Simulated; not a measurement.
# How the atoms sit in BPO₄

BPO₄, trigonal, space group P3₁21 (No. 152), a = 4.475 Å and c = 9.941 Å. This is the relaxed structure, by r²SCAN.

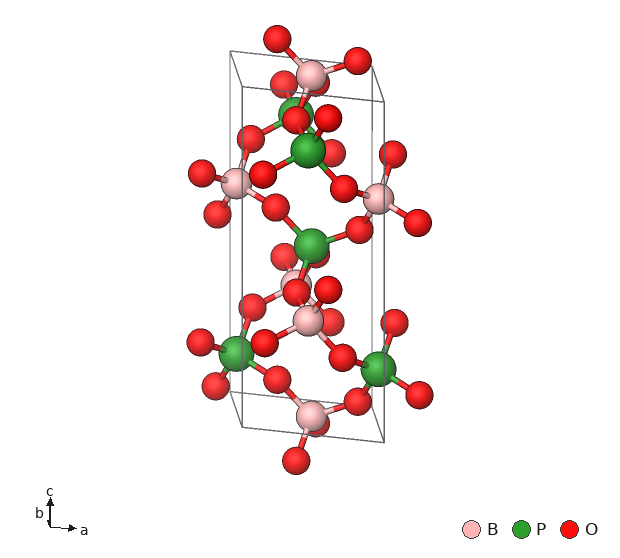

The frame is the conventional cell. Atoms beyond the cell are drawn where they complete the neighbours of those inside.

**By how many O atoms is B surrounded, and in which shape?** Four O, at the corners of a tetrahedron, 1.46 Å away.

**How many O atoms surround each P, and how are they arranged?** Four O, at the corners of a tetrahedron, 1.53 Å away.

**And seen from O: to which atoms is it bound?** To one B and one P.

Run time: 38 s on 8 threads of Arm Neoverse V1, shared host (cell relaxation, r2SCAN, BPO4, 18 atoms, k-mesh 6×6×2, cutoff 500 eV).
